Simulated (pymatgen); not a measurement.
# Diffraction lines of ScGa₃

ScGa₃ is cubic, space group Pm3̄m (No. 221). The X-ray powder pattern was calculated from the crystal structure from 10° to 80° for Cu Kα radiation (1.5418 Å) (kinematic theory, neutral, spherical atoms, B factors of 0.9 to 1.1 Å²). Lines under 1 % of the strongest are left out.

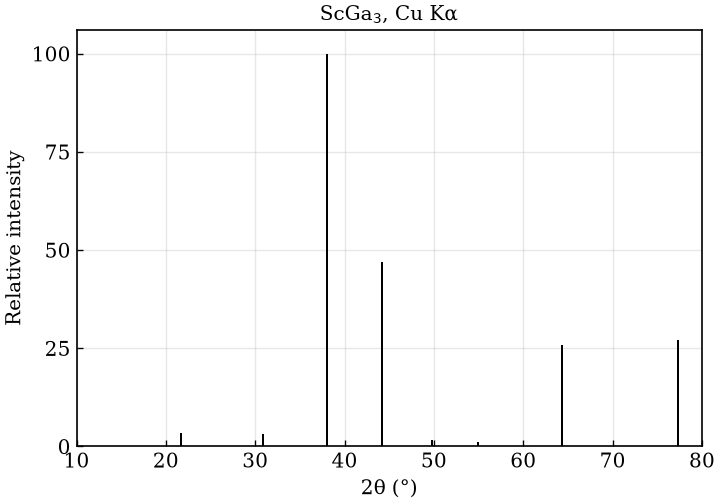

## Read from the plot

1. What d belongs to the highest line, at 2θ = 38.06°?
2. Where would the line at 64.35° stand with Cr Kα radiation (2.291 Å)?
3. The line at 64.35° is (220). How long is the edge of the cubic cell?

## Answers

1. d = λ / (2 sin θ) = 1.5418 / (2 × sin 19.030°) = 2.364 Å; the planes are (111).
2. The spacing stays at 1.448 Å, so sin θ = 2.291 / (2 × 1.448) = 0.7911 and 2θ = 104.6°.
3. a = d√8 = 1.448 × 2.828 = 4.09 Å.

The run (pymatgen, X-ray powder pattern, ScGa3) took 1.3 s on 1 thread of Arm Neoverse V2, shared host.
